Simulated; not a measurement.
# H₂: vibrational heat capacity

H₂ in the tetragonal space group I4/mmm; a = 2.813 Å and c = 3.863 Å. The phonons behind the curve were computed with LDA by linear response on a 4 × 4 × 4 mesh of wavevectors (a plane-wave cutoff of 1007 eV and 8 × 8 × 8 k-points).

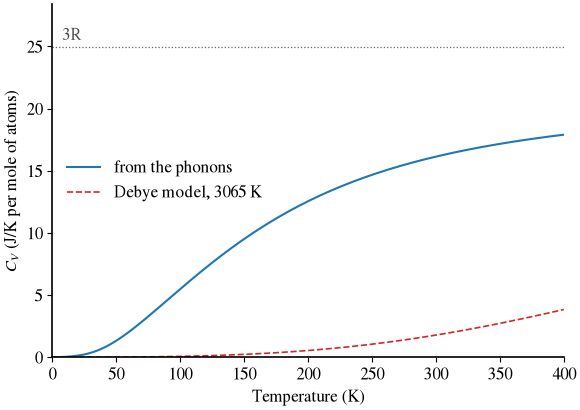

At 300 K the heat capacity is 16.2 J/K per mole of atoms, 65 % of the classical 3R = 24.9. Half of 3R is reached at 199 K. The highest phonon frequency is 3986 cm⁻¹, which corresponds to 5736 K: far below that temperature the stiffest modes are hardly excited. The dashed line is a Debye model with 3065 K, taken from the second moment of the spectrum. It departs most near 332 K, where it is 14.5 J/K lower than the sum over the computed modes. The calculation is harmonic and at constant volume, so a measured heat capacity at constant pressure lies somewhat higher at high temperature.

The run says nothing on whether this crystal structure is the stable one.

Measured cost: 54 s on 2 threads of Arm Neoverse N1, shared host (DFPT phonons, LDA, H, 2 atoms, k-mesh 8×8×8, cutoff 1006.8 eV, q-mesh 4×4×4).
